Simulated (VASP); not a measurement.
# The band structure of Se under strain

Se (space group P3₂21, No. 154); a = 4.355 Å and c = 4.949 Å. Computed with PBE in VASP (8 × 8 × 6 k-points). Changes of the cell edges count from the unstrained cell. Each panel has its zero at its own valence-band top.

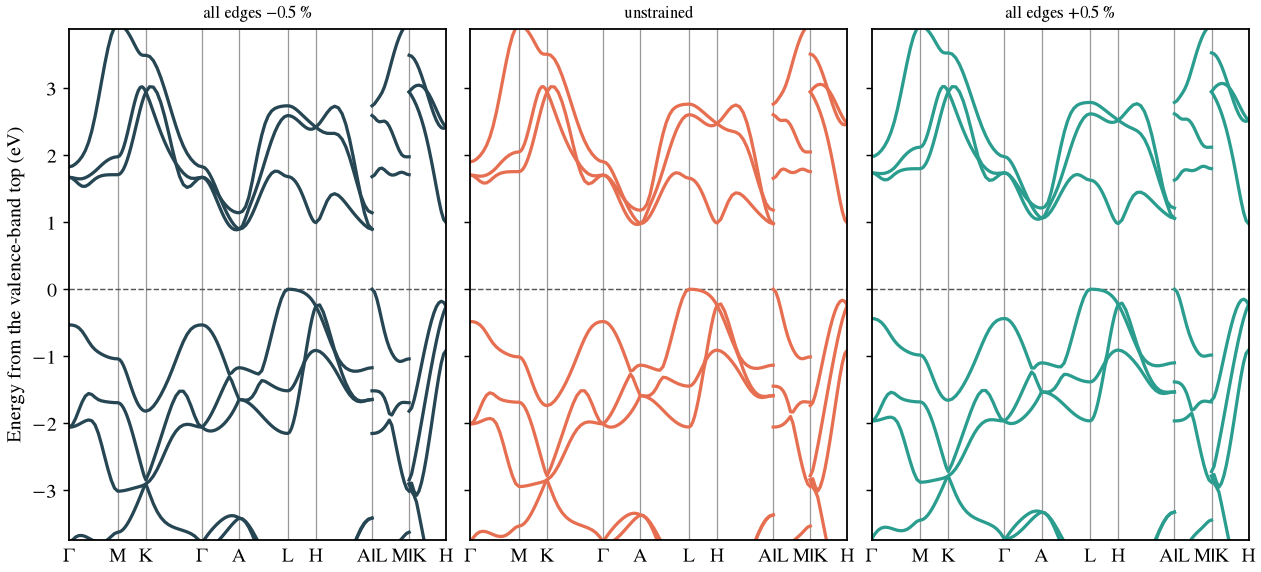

| cell | gap on the path (eV) | smallest vertical gap (eV) | valence top | conduction bottom |
| --- | --- | --- | --- | --- |
| all edges −0.5 % | 0.89 | 1.21 | L | between A and Γ (about 7 % of the way from A) |
| unstrained | 0.97 | 1.19 | L | between A and Γ (about 7 % of the way from A) |
| all edges +0.5 % | 0.98 | 1.17 | L | H |

The gap on this path is largest at all edges +0.5 %, 0.98 eV, and smallest at all edges −0.5 %, 0.89 eV. Gaps from PBE tend to fall short of measured ones, often by a third or more. The run leaves out spin–orbit coupling, which splits some of these bands by up to a few tenths of an eV.

Measured cost of the runs behind these results (VASP, SCF and bands, PBE, Se, 3 atoms, k-mesh 8×8×6, cutoff 400 eV): 3 runs, 12 to 14 s each, on 4 MPI ranks of Intel Xeon 6975P-C (Granite Rapids), shared host.
